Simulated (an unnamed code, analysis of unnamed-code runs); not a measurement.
# The vacancy V_Mg in MgO (Fm-3m) at charge −1

How does the lattice of MgO (Fm-3m) respond to V_Mg at charge −1, and which states lie at the filling edge? The model is a cell of 54 host atoms with 1 Mg taken out.

Method: plane-wave PAW DFT, PBEsol; relaxation and single points of a defect supercell at fixed charge in a uniform background, in the unnamed code.

## (1) The structure

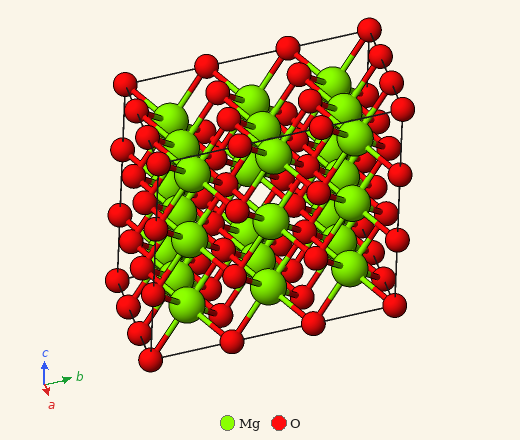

The cell as given, slightly off an axis (magnesium green, oxygen red). Bonds to atoms that aren't drawn are left out. Some periodic images of atoms are drawn too.

The cell holds 53 atoms: 26 Mg and 27 O. Its edges and angles: a = 8.941 Å, b = 8.941 Å, c = 8.941 Å, α = 60.0°, β = 60.0°, γ = 60.0°. It derives from MgO (space group Fm-3m). Nearest the centre at fractional (0.667, 0.667, 0.333): O28 at 2.11 Å, O32 at 2.11 Å, O44 at 2.11 Å, O34 at 2.11 Å, O50 at 2.11 Å, O46 at 2.11 Å, Mg45 at 2.98 Å, Mg47 at 2.98 Å. The cell carries charge −1.

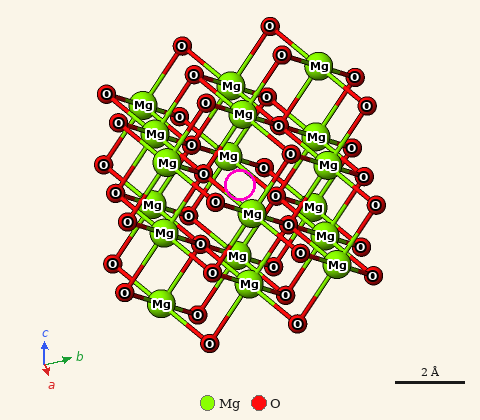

The atoms within 5 Å of the centre. A ring marks the centre wherever it is empty.

Coordinates:

```xyz
53
Lattice="0.0000 6.3223 6.3223 6.3223 0.0000 6.3223 6.3223 6.3223 0.0000" Properties=species:S:1:pos:R:3 pbc="T T T"
Mg    0.0000    0.0000    0.0000
O     2.1074    2.1074    2.1074
Mg    2.1074    2.1074    0.0000
O     4.2149    4.2149    2.1074
Mg    4.2149    4.2149    0.0000
O     6.3223    6.3223    2.1074
Mg    2.1074    0.0000    2.1074
O     4.2149    2.1074    4.2149
Mg    4.2149    2.1074    2.1074
O     6.3223    4.2149    4.2149
Mg    6.3223    4.2149    2.1074
O     8.4297    6.3223    4.2149
Mg    4.2149    0.0000    4.2149
O     6.3223    2.1074    6.3223
Mg    6.3223    2.1074    4.2149
O     8.4297    4.2149    6.3223
Mg    8.4297    4.2149    4.2149
O    10.5372    6.3223    6.3223
Mg    0.0000    2.1074    2.1074
O     2.1074    4.2149    4.2149
Mg    2.1074    4.2149    2.1074
O     4.2149    6.3223    4.2149
Mg    4.2149    6.3223    2.1074
O     6.3223    8.4297    4.2149
Mg    2.1074    2.1074    4.2149
O     4.2149    4.2149    6.3223
Mg    4.2149    4.2149    4.2149
O     6.3223    6.3223    6.3223
Mg    6.3223    6.3223    4.2149
O     8.4297    8.4297    6.3223
Mg    4.2149    2.1074    6.3223
O     6.3223    4.2149    8.4297
Mg    6.3223    4.2149    6.3223
O     8.4297    6.3223    8.4297
Mg    8.4297    6.3223    6.3223
O    10.5372    8.4297    8.4297
Mg    0.0000    4.2149    4.2149
O     2.1074    6.3223    6.3223
Mg    2.1074    6.3223    4.2149
O     4.2149    8.4297    6.3223
Mg    4.2149    8.4297    4.2149
O     6.3223   10.5372    6.3223
Mg    2.1074    4.2149    6.3223
O     4.2149    6.3223    8.4297
Mg    4.2149    6.3223    6.3223
O     6.3223    8.4297    8.4297
Mg    6.3223    8.4297    6.3223
O     8.4297   10.5372    8.4297
Mg    4.2149    4.2149    8.4297
O     6.3223    6.3223   10.5372
O     8.4297    8.4297   10.5372
Mg    8.4297    8.4297    8.4297
O    10.5372   10.5372   10.5372
```

Screening for the image-charge correction: ε∞ = 3.24, ε0 = 10.37, from a response run on this crystal (DFPT, PBEsol) at that run's own cell.

The cell's shortest repeat is 8.9 Å.

The total moment is held at 1 μB.

## (2) Relaxing the atoms, PBEsol

Random displacements of about 0.05 Å break the site symmetry at the start, so that the relaxation can reach a distorted minimum if there is one. Forces are taken at the zone centre alone. The cell holds 1 electron more than the neutral one, with a uniform background that keeps it neutral on the whole. The electron count is odd, so at least one spin is unpaired; this run locks the moment at 1 μB.

File qm1_M1.relax_smeared/input.yaml:

```yaml
crystal:
  lattice:
    - [0.0, 2.10743285, 2.10743285]
    - [2.10743285, 0.0, 2.10743285]
    - [2.10743285, 2.10743285, 0.0]
  atoms:
    - { symbol: Mg, position: [0.0, 0.0, 0.0] }
    - { symbol: O, position: [0.5, 0.5, 0.5] }
  supercell: [3, 3, 3]
  defects: [{ vacancy: 50 }]
total_charge: -1
basis:
  ecutwfc: 420
  xc_grid: 2
hamiltonian:
  xc: pbesol
  pseudopotentials: { kind: paw, paw: { folder: soft_1 }, xc_functional: pbe }
kpoints:
  mp_grid: { grid: [1, 1, 1] }
magnetization:
  spin_polarized: true
  initial_magnetization: 1
  spin_locking: { lock_magnetization: hard }
scf:
  occupations: { method: fermi_dirac, width: 0.01 }
  max_iter: 80
output:
  forces: true
  charged_corrections: { epsilon: 3.24, static_epsilon: 10.37 }
relax:
  f_tol: 0.01
  max_steps: 80
  random_displacement: { amplitude: 0.05, seed: 5108 }
checkpoint:
  write: "../qm1_M1.relax_smeared.run"
  compress: false
  write_wavefunctions: true
  write_every: 100000
```

Launch:

```sh
dft run input.yaml --threads 4 --pin off --max-ram 7536MiB --backend cpu --events-out ev --progress --plain --runs-dir out
```

Numbers of over 12 decimals in the logs are rounded to 6 here.

The log of the run:

```text
[... repeated set-up lines and file paths are left out, and long positions are rounded to six places ...]
Engine: dft, aarch64-unknown-linux-gnu
Pseudopotentials: kind: paw
Pseudopotential: Mg, paw, valence charge 10, recommended cutoff 420 eV (normal), soft_1/Mg.paw
Pseudopotential: O, paw, valence charge 6, recommended cutoff 420 eV (normal), soft_1/O.paw
Functional definition: PBEsol
  exchange = pbesol_x
  correlation = pbesol_c
Crystal: 53 atoms, lattice volume = 505.423 Å³
Basis set: ecut = 420 eV, 9841 PW (Γ), exchange–correlation on 120×120×120 points (8 copies of the dense FFT grid, shifted against one another)
Bands: 265, of which v1, the nominal top of the filled ones, is band 212 counted from 1 (211 counted from 0)
Symmetry: 1 space group operations
k-points: 1
Non-local potential: Mg, projectors of the file, l = 0: 3, l = 1: 2, l = 2: 1
Non-local potential: O, projectors of the file, l = 0: 2, l = 1: 2, l = 2: 1
PAW form: soft (Blöchl's): semilocal exchange-correlation on the pseudo side does not see the compensation charge
PAW frozen core: Mg, regenerated for the run's functional, and the local potential with it (the file was generated under x = pbe(κ = 0.804, μ = 0.219515), c = pbe(β = 0.066725))
PAW frozen core: O, regenerated for the run's functional, and the local potential with it (the file was generated under x = pbe(κ = 0.804, μ = 0.219515), c = pbe(β = 0.066725))
PAW one-centre angular grid: Mg, 110 points (default); XC on 64 Gauss nodes
PAW one-centre angular grid: O, 110 points (default); XC on 64 Gauss nodes
Initial density: superposition of atomic densities (chi_scale 0.1, normalization cell, long waves kept (reshape's long-wave potential 0.32 eV rms))
Starting moments: Σ|m| = 1 μB on 53 of 53 sites
Initial wavefunctions: pseudopotential atomic-orbital guess
Functional: x = pbesol(κ = 0.804, μ = 0.123457), c = pbesol(β = 0.046)
SCF iter   1: F=—  HF=-64915.786168 eV  |F-HF|=—  |Δ(HF+E_count)|=         —  Δρ=3.90e-2 (↑3.20e-2 ↓3.90e-2)  dr2=1.39e1  dr2_m=3.30e-1  M=1.000 μB ∫|m|=1.052 μB  β_m=0.30  ethr=3.10e-3  ⟨swp⟩=6.0  Hψ=2224  notcnv=0  defer=6
preconditioner: auto → Resta (q_TF=auto, 2.649 Å⁻¹)  ε∞=3.5  [insulator: Δε(μ)=0.072 eV  Ē_g=15.244 eV  σ=0.010 eV  W_gap=0.95  n_scr=168 (ndim 8)  ℏωp=24.2 eV  f_vac=0.002  D(μ)=5.10/eV (n_scr^D=14)  ε∞_Penn≈3.5]
spin=Collinear: Resta preconditioning applied to the charge; magnetization (m = ρ↑ − ρ↓) channel mixes plain (no charge-response kernel on spin).
SCF iter   2: F=—  HF=-64915.256366 eV  |F-HF|=—  |Δ(HF+E_count)|=   5.30e-1  Δρ=2.82e-2 (↑2.23e-2 ↓2.82e-2)  dr2=7.69e0  dr2_m=2.34e-1  M=1.000 μB ∫|m|=1.065 μB  β_m=0.49  ethr=3.10e-3  ⟨swp⟩=2.0  Hψ=633  notcnv=0  defer=88
SCF iter   3: F=—  HF=-64915.887981 eV  |F-HF|=—  |Δ(HF+E_count)|=   6.32e-1  Δρ=2.50e-2 (↑1.30e-2 ↓2.50e-2)  dr2=5.89e0  dr2_m=3.99e-1  M=1.000 μB ∫|m|=1.102 μB  β_m=0.54  ethr=1.82e-3  ⟨swp⟩=2.0  Hψ=634  notcnv=0  defer=88
SCF iter   4: F=—  HF=-64915.999303 eV  |F-HF|=—  |Δ(HF+E_count)|=   1.11e-1  Δρ=1.59e-2 (↑3.92e-3 ↓1.59e-2)  dr2=1.85e0  dr2_m=2.49e-1  M=1.000 μB ∫|m|=1.124 μB  β_m=0.54  ethr=1.39e-3  ⟨swp⟩=2.0  Hψ=802  notcnv=0  defer=88
SCF iter   5: F=—  HF=-64916.047272 eV  |F-HF|=—  |Δ(HF+E_count)|=   4.80e-2  Δρ=1.73e-2 (↑4.06e-3 ↓1.73e-2)  dr2=2.39e0  dr2_m=2.76e-1  M=1.000 μB ∫|m|=1.124 μB  β_m=0.44  ethr=4.38e-4  ⟨swp⟩=2.5  Hψ=635  notcnv=0  defer=88
SCF iter   6: F=—  HF=-64915.959753 eV  |F-HF|=—  |Δ(HF+E_count)|=   8.75e-2  Δρ=1.12e-2 (↑2.05e-3 ↓1.12e-2)  dr2=8.60e-1  dr2_m=1.28e-1  M=1.000 μB ∫|m|=1.124 μB  β_m=0.36  ethr=4.38e-4  ⟨swp⟩=2.0  Hψ=546  notcnv=0  defer=88
SCF iter   7: F=—  HF=-64915.909166 eV  |F-HF|=—  |Δ(HF+E_count)|=   5.06e-2  Δρ=6.65e-3 (↑1.24e-3 ↓6.65e-3)  dr2=3.10e-1  dr2_m=4.95e-2  M=1.000 μB ∫|m|=1.100 μB  β_m=0.51  ethr=2.03e-4  ⟨swp⟩=1.5  Hψ=540  notcnv=0  defer=88
SCF iter   8: F=—  HF=-64915.960761 eV  |F-HF|=—  |Δ(HF+E_count)|=   5.16e-2  Δρ=1.60e-2 (↑9.82e-4 ↓1.60e-2)  dr2=1.91e0  dr2_m=2.81e-1  M=1.000 μB ∫|m|=1.129 μB  β_m=0.33  ethr=7.34e-5  ⟨swp⟩=2.0  Hψ=629  notcnv=0  defer=88  recentre
SCF iter   9: F=—  HF=-64915.927307 eV  |F-HF|=—  |Δ(HF+E_count)|=   3.35e-2  Δρ=1.15e-2 (↑7.30e-4 ↓1.15e-2)  dr2=9.43e-1  dr2_m=1.43e-1  M=1.000 μB ∫|m|=1.122 μB  β_m=0.23  ethr=7.34e-5  ⟨swp⟩=2.0  Hψ=560  notcnv=0  defer=88
SCF iter  10: F=—  HF=-64915.913948 eV  |F-HF|=—  |Δ(HF+E_count)|=   1.34e-2  Δρ=8.67e-3 (↑5.78e-4 ↓8.67e-3)  dr2=5.38e-1  dr2_m=8.24e-2  M=1.000 μB ∫|m|=1.113 μB  β_m=0.62  ethr=7.34e-5  ⟨swp⟩=1.0  Hψ=442  notcnv=0  defer=88
SCF iter  11: F=—  HF=-64915.910201 eV  |F-HF|=—  |Δ(HF+E_count)|=   3.75e-3  Δρ=4.66e-3 (↑4.60e-4 ↓4.66e-3)  dr2=1.64e-1  dr2_m=2.27e-2  M=1.000 μB ∫|m|=1.102 μB  β_m=0.45  ethr=7.34e-5  ⟨swp⟩=2.0  Hψ=456  notcnv=0  defer=88
SCF iter  12: F=—  HF=-64915.905379 eV  |F-HF|=—  |Δ(HF+E_count)|=   4.82e-3  Δρ=2.26e-3 (↑1.90e-4 ↓2.26e-3)  dr2=3.72e-2  dr2_m=5.62e-3  M=1.000 μB ∫|m|=1.104 μB  β_m=0.54  ethr=3.87e-5  ⟨swp⟩=1.0  Hψ=442  notcnv=0  defer=88
SCF iter  13: F=—  HF=-64915.904664 eV  |F-HF|=—  |Δ(HF+E_count)|=   7.15e-4  Δρ=1.20e-3 (↑1.27e-4 ↓1.20e-3)  dr2=1.06e-2  dr2_m=1.56e-3  M=1.000 μB ∫|m|=1.105 μB  β_m=0.42  ethr=8.80e-6  ⟨swp⟩=2.0  Hψ=454  notcnv=0  defer=88
SCF iter  14: F=—  HF=-64915.904652 eV  |F-HF|=—  |Δ(HF+E_count)|=   1.22e-5  Δρ=1.01e-3 (↑7.60e-5 ↓1.01e-3)  dr2=6.84e-3  dr2_m=1.14e-3  M=1.000 μB ∫|m|=1.105 μB  β_m=0.31  ethr=2.50e-6  ⟨swp⟩=2.0  Hψ=444  notcnv=0  defer=88
SCF iter  15: F=—  HF=-64915.904878 eV  |F-HF|=—  |Δ(HF+E_count)|=   2.27e-4  Δρ=1.70e-3 (↑8.02e-5 ↓1.70e-3)  dr2=1.91e-2  dr2_m=3.18e-3  M=1.000 μB ∫|m|=1.105 μB  β_m=0.19  ethr=1.62e-6  ⟨swp⟩=1.5  Hψ=443  notcnv=0  defer=88  recentre
SCF iter  16: F=—  HF=-64915.904538 eV  |F-HF|=—  |Δ(HF+E_count)|=   3.41e-4  Δρ=3.85e-4 (↑5.84e-5 ↓3.85e-4)  dr2=1.10e-3  dr2_m=1.66e-4  M=1.000 μB ∫|m|=1.105 μB  β_m=0.15  ethr=1.62e-6  ⟨swp⟩=1.5  Hψ=443  notcnv=0  defer=88
SCF iter  17: F=—  HF=-64915.903895 eV  |F-HF|=—  |Δ(HF+E_count)|=   6.42e-4  Δρ=2.66e-4 (↑4.81e-5 ↓2.66e-4)  dr2=4.85e-4  dr2_m=7.48e-5  M=1.000 μB ∫|m|=1.105 μB  β_m=0.19  ethr=2.59e-7  ⟨swp⟩=2.0  Hψ=565  notcnv=0  defer=88
SCF iter  18: F=—  HF=-64915.903918 eV  |F-HF|=—  |Δ(HF+E_count)|=   2.30e-5  Δρ=3.88e-4 (↑2.80e-5 ↓3.88e-4)  dr2=1.07e-3  dr2_m=1.63e-4  M=1.000 μB ∫|m|=1.105 μB  β_m=0.18  ethr=1.15e-7  ⟨swp⟩=2.0  Hψ=532  notcnv=0  defer=88
SCF iter  19: F=—  HF=-64915.903901 eV  |F-HF|=—  |Δ(HF+E_count)|=   1.74e-5  Δρ=1.51e-4 (↑1.47e-5 ↓1.51e-4)  dr2=1.68e-4  dr2_m=2.50e-5  M=1.000 μB ∫|m|=1.105 μB  β_m=0.24  ethr=1.15e-7  ⟨swp⟩=1.0  Hψ=442  notcnv=0  defer=88
[...]
relax step   5: F+E_penalty+E_count = -64918.11102711 eV  Δ(F+E_penalty+E_count) = -3.547e-4 eV  max|allowed force component| = 1.002e-2 eV/Å  Δτ_max = 0.0034 Å  (12 SCF iters, accepted)
SCF iter   1: F=—  HF=-64918.111865 eV  |F-HF|=—  |Δ(HF+E_count)|=         —  Δρ=7.33e-4 (↑3.74e-5 ↓7.33e-4)  dr2=4.33e-3  dr2_m=6.11e-4  M=1.000 μB ∫|m|=1.087 μB  β_m=0.30  ethr=3.60e-6  ⟨swp⟩=4.0  Hψ=880  notcnv=0  defer=88
SCF iter   2: F=—  HF=-64918.112583 eV  |F-HF|=—  |Δ(HF+E_count)|=   7.18e-4  Δρ=1.67e-3 (↑1.57e-4 ↓1.67e-3)  dr2=2.33e-2  dr2_m=2.79e-3  M=1.000 μB ∫|m|=1.088 μB  β_m=0.20  ethr=1.02e-6  ⟨swp⟩=2.0  Hψ=640  notcnv=0  defer=88  recentre
SCF iter   3: F=—  HF=-64918.111731 eV  |F-HF|=—  |Δ(HF+E_count)|=   8.52e-4  Δρ=9.00e-5 (↑3.96e-5 ↓9.00e-5)  dr2=5.04e-5  dr2_m=9.49e-6  M=1.000 μB ∫|m|=1.087 μB  β_m=0.18  ethr=1.02e-6  ⟨swp⟩=2.0  Hψ=552  notcnv=0  defer=88
SCF iter   4: F=—  HF=-64918.111075 eV  |F-HF|=—  |Δ(HF+E_count)|=   6.56e-4  Δρ=5.56e-5 (↑3.38e-5 ↓5.56e-5)  dr2=2.22e-5  dr2_m=4.58e-6  M=1.000 μB ∫|m|=1.087 μB  β_m=0.47  ethr=1.19e-8  ⟨swp⟩=2.0  Hψ=571  notcnv=0  defer=88
SCF iter   5: F=—  HF=-64918.111073 eV  |F-HF|=—  |Δ(HF+E_count)|=   1.58e-6  Δρ=3.40e-5 (↑1.24e-5 ↓3.40e-5)  dr2=9.16e-6  dr2_m=9.20e-7  M=1.000 μB ∫|m|=1.087 μB  β_m=0.42  ethr=5.24e-9  ⟨swp⟩=2.0  Hψ=629  notcnv=0  defer=88
SCF iter   6: F=—  HF=-64918.111073 eV  |F-HF|=—  |Δ(HF+E_count)|=   6.21e-7  Δρ=4.08e-5 (↑4.17e-6 ↓4.08e-5)  dr2=9.98e-6  dr2_m=1.76e-6  M=1.000 μB ∫|m|=1.087 μB  β_m=0.37  ethr=2.17e-9  ⟨swp⟩=2.0  Hψ=569  notcnv=0  defer=88
SCF iter   7: F=—  HF=-64918.111073 eV  |F-HF|=—  |Δ(HF+E_count)|=   1.10e-7  Δρ=3.84e-5 (↑3.48e-6 ↓3.84e-5)  dr2=1.01e-5  dr2_m=1.58e-6  M=1.000 μB ∫|m|=1.087 μB  β_m=0.26  ethr=2.17e-9  ⟨swp⟩=1.5  Hψ=443  notcnv=0  defer=88
SCF iter   8: F=—  HF=-64918.111072 eV  |F-HF|=—  |Δ(HF+E_count)|=   4.30e-7  Δρ=1.34e-5 (↑2.39e-6 ↓1.34e-5)  dr2=7.91e-7  dr2_m=2.12e-7  M=1.000 μB ∫|m|=1.087 μB  β_m=0.52  ethr=2.17e-9  ⟨swp⟩=1.0  Hψ=442  notcnv=0  defer=88
SCF iter   9: F=—  HF=-64918.111072 eV  |F-HF|=—  |Δ(HF+E_count)|=   1.32e-8  Δρ=8.95e-6 (↑1.27e-6 ↓8.95e-6)  dr2=4.72e-7  dr2_m=9.11e-8  M=1.000 μB ∫|m|=1.087 μB  β_m=0.44  ethr=1.87e-10  ⟨swp⟩=2.0  Hψ=573  notcnv=0  defer=88
SCF iter  10: F=—  HF=-64918.111072 eV  |F-HF|=—  |Δ(HF+E_count)|=   1.60e-8  Δρ=4.67e-6 (↑7.49e-7 ↓4.67e-6)  dr2=1.70e-7  dr2_m=2.29e-8  M=1.000 μB ∫|m|=1.087 μB  β_m=0.35  ethr=1.11e-10  ⟨swp⟩=2.0  Hψ=546  notcnv=0  defer=88
SCF iter  11: F=-64918.111072 eV  HF=-64918.111072 eV  |F-HF|=6.55e-8  |Δ(HF+E_count)|=   4.03e-9  Δρ=3.06e-6 (↑4.42e-7 ↓3.06e-6)  dr2=7.67e-8  dr2_m=9.99e-9  M=1.000 μB ∫|m|=1.087 μB  ethr=2.36e-11  ⟨swp⟩=3.0  Hψ=1090  notcnv=0
SCF 6 converged in 11 iterations: F = -64918.111072 eV  dr2 = 7.67e-8
relax step   6: F+E_penalty+E_count = -64918.11107215 eV  Δ(F+E_penalty+E_count) = -4.504e-5 eV  max|allowed force component| = 7.512e-4 eV/Å  Δτ_max = 0.0013 Å  (11 SCF iters, accepted)
NSCF: frozen V_eff on 1 k-points
the band table was solved once a step of the walk had ended and its energy, with any forces and stress, was formed, with the checks that follow a solve (2079 applications of the Hamiltonian). They found nothing against the state; [...]
SCF converged after 11 iterations
Stability checked in part: among states of this total moment the steps that led to this state did not find it unstable. No probe was made; neither looks for a lower state of another moment (fixed_total_moment; see scf.lower_state_search)
Magnetization: 1.0000 μB (212.0000 up, 211.0000 down)
Absolute magnetization: 1.0868 μB (∫|ρ↑−ρ↓|, with the PAW one-centre terms)
Spin contamination: 0.0005 ħ² per cell (⟨S²⟩ above its minimum at these occupations)
Per-site moments (μB) at R_I (Å): [(0.000239945, 0.821584), (0.027505, 0.867516), (-0.000190986, 0.867516), [... 50 left out ...]
Free energy (F): -64918.111072 eV
Harris-Foulkes:  -64918.111072 eV  (|F-HF|=6.55e-8)
Internal energy: -64918.091051 eV  (E = F + TS)
E sigma→0 (E₀):  -64918.101061 eV
Entropy (-TS):   -0.020021 eV (-0.378 meV/atom)
Fermi energy:    7.758092 (↑ 9.970580, ↓ 7.758092) eV
--- Per-component energies (eV) ---
  E_band       = -7777.114391
  E_kinetic    = 6493.983826
  E_local      = -45459.004083  (includes V_loc(G=0)·N_el)
  E_nonlocal   = 6496.096782
  E_hartree    = 15179.445170
  E_xc         = -2659.652821
  E_vxc        = -3425.518954  (∫ρ·V_xc dr)
  E_paw        = -11762.824147  (= ΣΔE_a)
  E_vpaw       = -2241.580868  (= ΣTr[D̂ρ^β])
  E_aug_tail   = 0.019667  (compensation charges beyond the density's cutoff)
  E_ewald      = -33208.638639
  E_core_change = 2.483194  (= ΣΔE_core)
  E_smearing   = -0.020021  (= −TS)
  E_closure    = -0.000000  (closes the sum)
  E_deformation_potential = -17.761725  (in the stress; not in F)
  Σ components = -64918.111072   (vs F -64918.111072, Δ=0.00e0)
--- Forces (eV/Å), atoms counted from 1 ---
  atom   1  Mg     0.00024905    -0.00026031    -0.00017006
  atom   2  O      0.00004510    -0.00006976     0.00039239
  [... 25 atoms left out ...]
  atom  28  O     -0.00023490     0.00020683    -0.00025251
  [... 3 atoms left out ...]
  atom  32  O     -0.00012579     0.00015290     0.00003073
  [... 1 atom left out ...]
  atom  34  O     -0.00013479     0.00003616     0.00011230
  atom  35  Mg     0.00040599     0.00028431    -0.00022347
  [... 8 atoms left out ...]
  atom  44  O     -0.00004106     0.00018055     0.00016817
  atom  45  Mg     0.00047753     0.00024839    -0.00003602
  atom  46  O     -0.00018878    -0.00005739     0.00020414
  atom  47  Mg    -0.00047069    -0.00019976    -0.00010292
  [... 2 atoms left out ...]
  atom  50  O     -0.00025688     0.00014476    -0.00016281
  [... 1 atom left out ...]
  atom  52  Mg     0.00012481    -0.00003464     0.00050690
  [... 1 atom left out ...]
  max |Σ_I F_I| component: 8.53e-5 eV/Å
--- Charged-cell corrections in eV (Makov–Payne, q = -1.000 e, ε = 10.370) ---
  F (periodic)     = -64918.111072  (uncorrected; the corrections below are reported, never added to it)
  E_corr1          = +0.251747  (monopole, q²α_M/2εL)
  F Makov-Payne    = -64917.859325  (F + E_corr1; no measured alignment; for a localised charge, not one spread in a band: unchecked)
  no potential alignment in this run, which stands beside a crystal: run the host's input off dft write-host-input, and read the two finished runs by dft place-levels (neither reads a slab, a wire or a sheet, whose cell leaves a vacuum)
--- Band table (eV) ---
  k-point 0 ↑: bands = ["-64.5329", "-64.5329", "-64.5302", "-64.5302", [... 257 left out ...] "19.9065", "19.9066", "19.9066", "19.9262"]
  k-point 0 ↓: bands = ["-64.5331", "-64.5331", "-64.5304", "-64.5304", [... 257 left out ...] "19.9251", "19.9252", "19.9252", "19.9507"]
--- Relaxed structure (6 steps of the walk, 6 accepted, 0 SCFs on fresh bases) ---
  F+E_penalty+E_count = -64918.11107215 eV   max|allowed force component| = 7.512e-4 eV/Å
  atoms:
    - { symbol: Mg, position: [0.000924, 0.000959, -0.001256] }
    - { symbol: O, position: [0.166771, 0.166806, 0.166442] }
    [... 25 atoms left out ...]
    - { symbol: O, position: [0.490138, 0.490181, 0.509525] }
    [... 3 atoms left out ...]
    - { symbol: O, position: [0.490136, 0.843446, 0.156259] }
    [... 1 atom left out ...]
    - { symbol: O, position: [0.490137, 0.843445, 0.509529] }
    - { symbol: Mg, position: [0.340752, 0.666809, 0.658911] }
    [... 8 atoms left out ...]
    - { symbol: O, position: [0.843405, 0.490176, 0.156260] }
    - { symbol: Mg, position: [0.666775, 0.340785, 0.332889] }
    - { symbol: O, position: [0.843405, 0.490176, 0.509529] }
    - { symbol: Mg, position: [0.666771, 0.340789, 0.658919] }
    [... 2 atoms left out ...]
    - { symbol: O, position: [0.843404, 0.843448, 0.156260] }
    [... 1 atom left out ...]
    - { symbol: Mg, position: [0.666771, 0.666805, 0.658922] }
    [... 1 atom left out ...]
```

Wall time 1.8 min (4 threads of Arm Neoverse N1, shared host); peak memory 1.1 GiB.

[end of part 1 of 2]

[Logs are printed without paths, hosts, clocks, repeated set-up lines and the standing remarks that a program may print on its own settings, such as how far it seeks lower states.]

[Hosts, paths, dates, database ids (printed as entryN), source tags and the programs' standing remarks are cut or masked in the printed files.]

[A defect's name tells the site on which it was built; relaxed atoms can leave that site.]

[For some hosts the program warned that the k-mesh of the response run may be too coarse for force constants and the static dielectric constant; such warnings are not shown here.]
